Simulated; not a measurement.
**BeTe (F-43m): phonons against volume**

Wanted: mode Grüneisen parameters of BeTe and a free-energy fit over volumes.

Measurements to reproduce:
- bulk modulus 67 GPa near room temperature (given in “High-Throughput Prediction of Finite-Temperature Properties using the Quasi-Harmonic Approximation”, 2016, arXiv:1603.06924)

Method: DFT PBE, scalar-relativistic, plane waves, PAW.

The database entry behind the starting cell differs from later determinations by our own check (an axis about 1.5 % short against later determinations), so it need not match the best structure at ambient conditions.

### Step 1. The structure

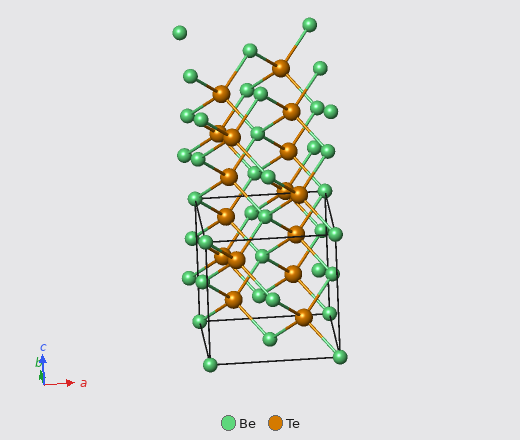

Start, viewed slightly off an axis; beryllium green, tellurium orange. 1×2×2 cells are drawn. This picture shows the conventional cell, with its axes. Bonds to atoms that aren't drawn are left out. Some periodic images of atoms are drawn too.

### Step 2. A first coarse run

A cheap single point shows whether the cell is a metal or an insulator and how far it is from rest; that sets the k-mesh and the occupations of what follows.

The input, input.yaml:

```yaml
crystal:
  lattice:
    - [0.0, 2.77, 2.77]
    - [2.77, 0.0, 2.77]
    - [2.77, 2.77, 0.0]
  atoms:
    - { symbol: Be, position: [0.0, 0.0, 0.0] }
    - { symbol: Te, position: [0.25, 0.25, 0.25] }
kpoints:
  mp_grid: { grid: [6, 6, 6] }
hamiltonian:
  xc: pbe
scf:
  occupations: { method: gaussian, width: 0.1 }
output:
  forces: true
  stress: true
  eigenvalues: true
```

Command:

```sh
> dft run input.yaml --threads 2 --pin off --max-ram 5120MiB --backend cpu --events-out ev --progress --plain --runs-dir out
```

Numbers of over 12 decimals in the logs are rounded to 6 here.

The log of the run:

```text
Engine: dft, aarch64-unknown-linux-gnu
Pseudopotentials: kind: paw
Pseudopotential: Be, paw, valence charge 2, recommended cutoff 420 eV (normal), Be.paw
Pseudopotential: Te, paw, valence charge 16, recommended cutoff 420 eV (normal), Te.paw
Functional definition: PBE
  parameter kappa = 0.804
  parameter beta = 0.066725
  exchange = pbe_x(kappa = kappa, mu = beta*pi^2/3)
  correlation = pbe_c(beta = beta)
Crystal: 2 atoms, lattice volume = 42.508 Å³
Basis set: ecut = 420 eV, 869 PW (Γ), exchange–correlation on 54×54×54 points (8 copies of the dense FFT grid, shifted against one another)
Bands: 13, of which v1, the nominal top of the filled ones, is band 9 counted from 1 (8 counted from 0)
Symmetry: 24 space group operations
Space group: F-43m (ITA 216), of the structure as read, at distance tolerance 3.5e-5 Å
k-points: 16 of 216 (time reversal used)
Non-local potential: Be, projectors of the file, l = 0: 2, l = 1: 2, l = 2: 1
Non-local potential: Te, projectors of the file, l = 0: 2, l = 1: 2, l = 2: 2, l = 3: 2
PAW form: soft (Blöchl's): semilocal exchange-correlation on the pseudo side does not see the compensation charge
PAW one-centre angular grid: Be, 110 points (default); XC on 64 Gauss nodes
PAW one-centre angular grid: Te, 590 points (default); XC on 64 Gauss nodes
Initial density: superposition of atomic densities (neutral atoms: chi_scale 0, normalization atom), corrected by the library's trained network
Initial wavefunctions: pseudopotential atomic-orbital guess
Functional: x = pbe(κ = 0.804, μ = 0.219515), c = pbe(β = 0.066725)
SCF iter   1: F=—  HF=-7073.401809 eV  |F-HF|=—  |Δ(HF+E_count)|=         —  Δρ=6.04e-4  dr2=1.64e-4  ethr=1.77e-3  ⟨swp⟩=6.1  Hψ=1278  notcnv=0
preconditioner: auto → none  [insulator: Δε(μ)=1.864 eV  Ē_g=10.564 eV  σ=0.100 eV  W_gap=1.00  n_scr=14 (ndim 8)  ℏωp=16.1 eV  f_vac=0.007  D(μ)=0.00/eV (n_scr^D=0)  ε∞_Penn≈3.3]
SCF iter   2: F=—  HF=-7073.401645 eV  |F-HF|=—  |Δ(HF+E_count)|=   1.64e-4  Δρ=5.01e-4  dr2=1.62e-4  ethr=9.11e-7  ⟨swp⟩=2.2  Hψ=486  notcnv=0
SCF iter   3: F=—  HF=-7073.401586 eV  |F-HF|=—  |Δ(HF+E_count)|=   5.91e-5  Δρ=2.78e-4  dr2=3.48e-5  ethr=8.98e-7  ⟨swp⟩=2.0  Hψ=346  notcnv=0
SCF iter   4: F=—  HF=-7073.401599 eV  |F-HF|=—  |Δ(HF+E_count)|=   1.24e-5  Δρ=1.58e-4  dr2=3.82e-6  ethr=1.94e-7  ⟨swp⟩=2.7  Hψ=345  notcnv=0
SCF iter   5: F=—  HF=-7073.401640 eV  |F-HF|=—  |Δ(HF+E_count)|=   4.14e-5  Δρ=2.47e-4  dr2=3.87e-5  ethr=2.12e-8  ⟨swp⟩=3.1  Hψ=394  notcnv=0  recentre
SCF iter   6: F=—  HF=-7073.401624 eV  |F-HF|=—  |Δ(HF+E_count)|=   1.61e-5  Δρ=1.24e-4  dr2=9.38e-6  ethr=2.12e-8  ⟨swp⟩=2.0  Hψ=352  notcnv=0
SCF iter   7: F=—  HF=-7073.401622 eV  |F-HF|=—  |Δ(HF+E_count)|=   1.50e-6  Δρ=9.53e-5  dr2=5.65e-6  ethr=2.12e-8  ⟨swp⟩=1.0  Hψ=208  notcnv=0
SCF iter   8: F=—  HF=-7073.401620 eV  |F-HF|=—  |Δ(HF+E_count)|=   2.13e-6  Δρ=4.39e-5  dr2=1.20e-6  ethr=2.12e-8  ⟨swp⟩=2.8  Hψ=361  notcnv=0
SCF iter   9: F=-7073.401620 eV  HF=-7073.401620 eV  |F-HF|=8.68e-8  |Δ(HF+E_count)|=   5.73e-7  Δρ=1.12e-5  dr2=7.96e-8  ethr=5.56e-10  ⟨swp⟩=3.0  Hψ=840  notcnv=0
SCF 1 converged in 9 iterations: F = -7073.401620 eV  dr2 = 7.96e-8
  greatest PAW one-centre occupation: 0.998 electrons in one spin orbital (limit 2), on the Te atom at site 1 (counted from 0), in its partial waves of l = 2
SCF converged after 9 iterations
Free energy (F): -7073.401620 eV
Harris-Foulkes:  -7073.401620 eV  (|F-HF|=8.68e-8)
Internal energy: -7073.401620 eV  (E = F + TS)
E sigma→0 (E₀):  -7073.401620 eV
Fermi energy:    9.026798 eV
--- Per-component energies (eV) ---
  E_band       = -258.208847
  E_kinetic    = 201.234989
  E_local      = -1327.348310  (includes V_loc(G=0)·N_el)
  E_nonlocal   = -304.905917
  E_hartree    = 840.339815
  E_xc         = -143.949822
  E_vxc        = -124.913882  (∫ρ·V_xc dr)
  E_paw        = -4722.856370  (= ΣΔE_a)
  E_vpaw       = -382.942750  (= ΣTr[D̂ρ^β])
  E_aug_tail   = -0.000212  (compensation charges beyond the density's cutoff)
  E_ewald      = -1615.915793
  E_smearing   = -0.000000  (= −TS)
  E_closure    = -0.000000  (closes the sum)
  Σ components = -7073.401620   (vs F -7073.401620, Δ=0.00e0)
--- Forces (eV/Å), atoms counted from 1 ---
  atom   1  Be     0.00000000    -0.00000000    -0.00000000
  atom   2  Te     0.00000000    -0.00000000     0.00000000
  max |Σ_I F_I| component: 2.84e-16 eV/Å
--- Stress (GPa, compression-positive) ---
        4.323315      -0.000000      -0.000000
        0.000000       4.323315       0.000000
       -0.000000       0.000000       4.323315
  P = ⅓ Tr σ = 4.3233 GPa (43.233 kbar)
--- Band table (eV; the first three rows and the last of 16) ---
  k-point 0: bands = [... 5 lower, -4.5390, 8.0954, 8.0954, 8.0954, 11.6801, 11.6801, 11.6801, 12.2896]
  k-point 1: bands = [... 5 lower, -4.2613, 6.0060, 7.6833, 7.6833, 11.6696, 12.2612, 12.2612, 14.1875]
  k-point 2: bands = [... 5 lower, -3.5583, 3.4054, 7.1054, 7.1054, 11.4192, 12.7294, 12.7294, 15.9563]
  k-point 15: bands = [... 5 lower, -2.4995, 3.0775, 4.4793, 4.7853, 11.7993, 12.3766, 15.6229, 15.9340]
```

Elapsed: 0.83 s, on 2 threads of Arm Neoverse V1, shared host; peak memory 0.28 GiB.

This step gave:

* pressure: 4.323 GPa
* gap on the k-mesh: 1.863 eV
* volume per atom: 21.25 Å³

The start is under 4.3 GPa at this level and looks like an insulator or semiconductor on this mesh.

### Step 3. Finding the static equilibrium

Phonons are second derivatives about a minimum, so cell and atoms are relaxed first, inside the symmetry of the start.

input.yaml, the sections that differ from step 2:

```yaml
kpoints:
  mp_grid: { grid: [8, 8, 8] }
scf:
  occupations: { method: gaussian, width: 0.02 }
relax:
  adjacent_minimum: "off"
  f_tol: 0.005
  max_steps: 80
  cell: { stress_tol: 0.05 }
# crystal, hamiltonian, output: as in step 2
```

The log of the run:

```text
[...]
Crystal: 2 atoms, lattice volume = 42.508 Å³
Basis set: ecut = 420 eV, 869 PW (Γ), exchange–correlation on 54×54×54 points (8 copies of the dense FFT grid, shifted against one another)
Bands: 13, of which v1, the nominal top of the filled ones, is band 9 counted from 1 (8 counted from 0)
Symmetry: 24 space group operations
[...]
k-points: 29 of 512 (time reversal used)
[...]
SCF iter   1: F=—  HF=-7073.408165 eV  |F-HF|=—  |Δ(HF+E_count)|=         —  Δρ=6.07e-4  dr2=1.53e-4  ethr=1.77e-3  ⟨swp⟩=6.8  Hψ=2456  notcnv=0
[...]
SCF iter   7: F=-7073.407950 eV  HF=-7073.407950 eV  |F-HF|=1.59e-8  |Δ(HF+E_count)|=   6.52e-8  Δρ=4.71e-6  dr2=1.47e-8  ethr=5.56e-10  ⟨swp⟩=4.4  Hψ=1149  notcnv=0
SCF 1 converged in 7 iterations: F = -7073.407950 eV  dr2 = 1.47e-8
[...]
relax step   1: F+E_penalty+E_count = -7073.40794995 eV  Δ(F+E_penalty+E_count) = +0.000e0 eV  max|allowed force component| = 1.353e-16 eV/Å  Δτ_max = 0.0000 Å  P = +4.277 GPa  Ω = 42.508 Å³  (7 SCF iters, dr2 threshold 1.00e-7 eV, accepted)
Crystal: 2 atoms, lattice volume = 46.309 Å³
Basis set: ecut = 420 eV, 893 PW (Γ), exchange–correlation on 54×54×54 points (8 copies of the dense FFT grid, shifted against one another)
[...]
iter 1 solved again at ethr=1.78e-4 eV; its pass at ethr=3.10e-3 eV (dr2=3.20e-2 eV) is discarded
[...]
SCF iter   5: F=-7073.441237 eV  HF=-7073.441237 eV  |F-HF|=1.83e-7  |Δ(HF+E_count)|=   9.13e-6  Δρ=1.75e-5  dr2=8.90e-8  ethr=1.11e-9  ⟨swp⟩=5.1  Hψ=2156  notcnv=0
SCF 2 converged in 5 iterations: F = -7073.441237 eV  dr2 = 8.90e-8
relax step   2: F+E_penalty+E_count = -7073.44123740 eV  Δ(F+E_penalty+E_count) = -3.329e-2 eV  max|allowed force component| = 5.117e-17 eV/Å  Δτ_max = 0.0000 Å  P = -1.051 GPa  Ω = 46.309 Å³  energy of the carried Pulay correction = -5.746e-4 eV  (5 SCF iters, dr2 threshold 2.00e-7 eV, accepted)
Crystal: 2 atoms, lattice volume = 45.506 Å³
[...]
SCF iter   5: F=-7073.444281 eV  HF=-7073.444281 eV  |F-HF|=4.62e-9  |Δ(HF+E_count)|=   2.40e-7  Δρ=3.11e-6  dr2=2.63e-9  ethr=1.11e-9  ⟨swp⟩=5.9  Hψ=1784  notcnv=0
SCF 3 converged in 5 iterations: F = -7073.444281 eV  dr2 = 2.63e-9
relax step   3: F+E_penalty+E_count = -7073.44428103 eV  Δ(F+E_penalty+E_count) = -3.044e-3 eV  max|allowed force component| = 4.973e-17 eV/Å  Δτ_max = 0.0000 Å  P = -0.103 GPa  Ω = 45.506 Å³  energy of the carried Pulay correction = -4.574e-4 eV  (5 SCF iters, dr2 threshold 2.00e-7 eV, accepted)
[...]
relax step   4: F+E_penalty+E_count = -7073.44432072 eV  Δ(F+E_penalty+E_count) = -3.968e-5 eV  max|allowed force component| = 5.725e-17 eV/Å  Δτ_max = 0.0000 Å  P = +0.003 GPa  Ω = 45.421 Å³  energy of the carried Pulay correction = -4.447e-4 eV  (4 SCF iters, dr2 threshold 2.67e-8 eV, accepted)
[...]
SCF iter   5: F=-7073.444791 eV  HF=-7073.444791 eV  |F-HF|=5.07e-10  |Δ(HF+E_count)|=   2.64e-8  Δρ=2.89e-7  dr2=2.88e-12  ethr=1.00e-12  ⟨swp⟩=5.7  Hψ=2120  notcnv=0
SCF 5 converged in 5 iterations: F = -7073.444791 eV  dr2 = 2.88e-12
relax step   5: F+E_penalty+E_count = -7073.44479103 eV  Δ(F+E_penalty+E_count) = -4.703e-4 eV  max|allowed force component| = 4.915e-17 eV/Å  Δτ_max = 0.0000 Å  P = +0.005 GPa  Ω = 45.421 Å³  stress off target by 4.91e-3 GPa  SCF on the basis re-selected at this cell (its energy is not comparable with the rows above)  (5 SCF iters)
basis re-selected at this cell: Δ(F+E_penalty+E_count) = -4.703e-4 eV, ΔP = +0.002 GPa vs the last step (what re-selecting the basis moved, of the pressure what is left beyond the Pulay correction that the steps carried, after the strain that the cell walked since its last selection, with what the two solves' SCF thresholds leave and, on support functions, any second-order correction that the steps lacked; it is no m [...]
SCF converged after 5 iterations
Free energy (F): -7073.444791 eV
[...]
Internal energy: -7073.444791 eV  (E = F + TS)
E sigma→0 (E₀):  -7073.444791 eV
Fermi energy:    8.199028 eV
[...]
--- Stress (GPa, compression-positive) ---
        0.004913       0.000000      -0.000000
        0.000000       0.004913       0.000000
        0.000000       0.000000       0.004913
  P = ⅓ Tr σ = 0.0049 GPa (0.049 kbar)
--- Band table (eV; the first three rows and the last of 29) ---
  k-point 0: bands = [... 5 lower, -5.0026, 7.1849, 7.1849, 7.1849, 10.8264, 10.8264, 10.8264, 10.8871]
  k-point 1: bands = [... 5 lower, -4.8588, 5.8947, 6.9577, 6.9577, 10.7058, 11.1620, 11.1620, 12.2044]
  k-point 2: bands = [... 5 lower, -4.4632, 3.9287, 6.5313, 6.5313, 10.4726, 11.6875, 11.6875, 14.1381]
  k-point 28: bands = [... 5 lower, -3.1981, 2.6812, 3.5876, 4.0662, 12.4815, 12.7217, 12.7773, 13.3206]
--- Relaxed structure (4 steps of the walk, 4 accepted, 1 SCFs on fresh bases) ---
  F+E_penalty+E_count = -7073.44479103 eV   max|allowed force component| = 4.915e-17 eV/Å   (the final SCF, on the basis selected at the relaxed cell)
  cell:  # Å, volume = 45.4205 Å³
    - [0, 2.831874, 2.831874]
    - [2.831874, 0, 2.831874]
    - [2.831874, 2.831874, 0]
  atoms:
    - { symbol: Be, position: [0, 0, 0] }
    - { symbol: Te, position: [0.25, 0.25, 0.25] }
```

The job ended after 6.1 s (2 threads; peak memory 0.31 GiB; 12 s of CPU time).

Step by step:

| step | energy less that of the first step (eV) | largest force component (eV/Å) | pressure (GPa) | volume (Å³) |
| --- | --- | --- | --- | --- |
| 1 | 0.0000 | 0.0000 | 4.28 | 42.51 |
| 2 | -0.0333 | 0.0000 | -1.05 | 46.31 |
| 3 | -0.0363 | 0.0000 | -0.10 | 45.51 |
| 4 | -0.0364 | 0.0000 | 0.00 | 45.42 |
| 5* | -0.0368 | 0.0000 | 0.00 | 45.42 |

Relaxation steps marked * repeat the geometry before them on a plane-wave basis chosen anew for their cell, so energy and pressure can jump there.

The run keeps the 24 symmetry operations that it works with, so distortions that break them were not tested.

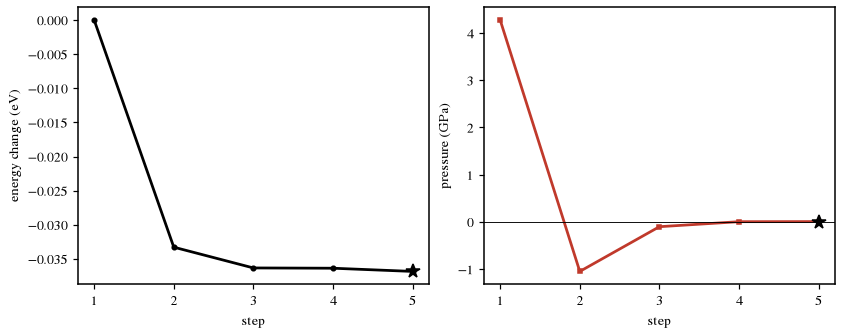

Energy and pressure along the relaxation. Stars mark steps on a basis chosen anew.

| conventional cell, symmetrised | before | after | change |
| --- | --- | --- | --- |
| a (Å) | 5.540 | 5.664 | +2.2 % |
| b (Å) | 5.540 | 5.664 | +2.2 % |
| c (Å) | 5.540 | 5.664 | +2.2 % |
| volume (Å³/atom) | 21.25 | 22.71 | +6.9 % |

Final coordinates:

```xyz
2
Lattice="0.0000 2.8319 2.8319 2.8319 0.0000 2.8319 2.8319 2.8319 0.0000" Properties=species:S:1:pos:R:3 pbc="T T T"
Be    0.0000    0.0000    0.0000
Te    1.4159    1.4159    1.4159
```

This step gave:

| Item | Value |
| --- | --- |
| pressure | 0.004913 GPa |
| gap on the k-mesh | 2.028 eV |
| volume per atom | 22.71 Å³ |

The relaxation ends with a pressure of 0.00 GPa.

### Step 4. Tight relaxation

The thresholds are tightened for a last relaxation ahead of the phonons, and where mesh or smearing change with them the cell follows.

input.yaml, the sections that differ from step 3:

```yaml
crystal:
  lattice:
    - [0.0, 2.8318743641, 2.8318743641]
    - [2.8318743641, 0.0, 2.8318743641]
    - [2.8318743641, 2.8318743641, 0.0]
  atoms:
    - { symbol: Be, position: [0.0, 0.0, 0.0] }
    - { symbol: Te, position: [0.25, 0.25, 0.25] }
scf:
  occupations: { method: fixed }
relax:
  adjacent_minimum: "off"
  f_tol: 0.001
  max_steps: 60
  cell: { stress_tol: 0.01 }
# kpoints, hamiltonian, output: as in step 3
```

The log of the run:

```text
[...]
Crystal: 2 atoms, lattice volume = 45.421 Å³
Basis set: ecut = 420 eV, 893 PW (Γ), exchange–correlation on 54×54×54 points (8 copies of the dense FFT grid, shifted against one another)
Bands: 13, of which v1, the nominal top of the filled ones, is band 9 counted from 1 (8 counted from 0)
Symmetry: 24 space group operations
[...]
k-points: 29 of 512 (time reversal used)
[...]
k-point 28: bands = [... 5 lower, -3.1981, 2.6812, 3.5876, 4.0662, 12.4815, 12.7217, 12.7773, 13.3206]
--- Relaxed structure (1 steps of the walk, 1 accepted, 1 SCFs on fresh bases) ---
[...]
cell:  # Å, volume = 45.4205 Å³
    - [0.0, 2.8318743641, 2.8318743641]
    - [2.8318743641, 0.0, 2.8318743641]
    - [2.8318743641, 2.8318743641, 0.0]
  atoms:
    - { symbol: Be, position: [0.0, 0.0, 0.0] }
    - { symbol: Te, position: [0.25, 0.25, 0.25] }
[key lines of the parts left out:]
SCF converged after 5 iterations
Free energy (F): -7073.444791 eV
Fermi energy:    7.184915 eV
P = ⅓ Tr σ = 0.0049 GPa (0.049 kbar)
```

Elapsed: 3.2 s, on 2 threads; peak memory 0.31 GiB; 5.5 s of CPU time.

Little changed from the start: no atom moved by 0.005 Å and no cell edge by 0.1 %.

Numbers from this step:

```yaml
pressure: 0.004914 GPa
```

The residual pressure is 0.0049 GPa, small enough for phonons.

(Continued in part 2 of 4.)

[Logs are printed without paths, hosts, clocks, repeated set-up lines and the standing remarks that a program may print on its own settings, such as how far it seeks lower states.]

[Hosts, paths, dates, database ids (printed as entryN), source tags and the programs' standing remarks are cut or masked in the printed files.]

[A step with changed settings may run another functional than the one named; its input shows which.]

[Pressures of single members of a volume series are the stress at the run's cutoff; with an incomplete basis they can lie off −dE/dV of the same runs, and they are not shown converged.]
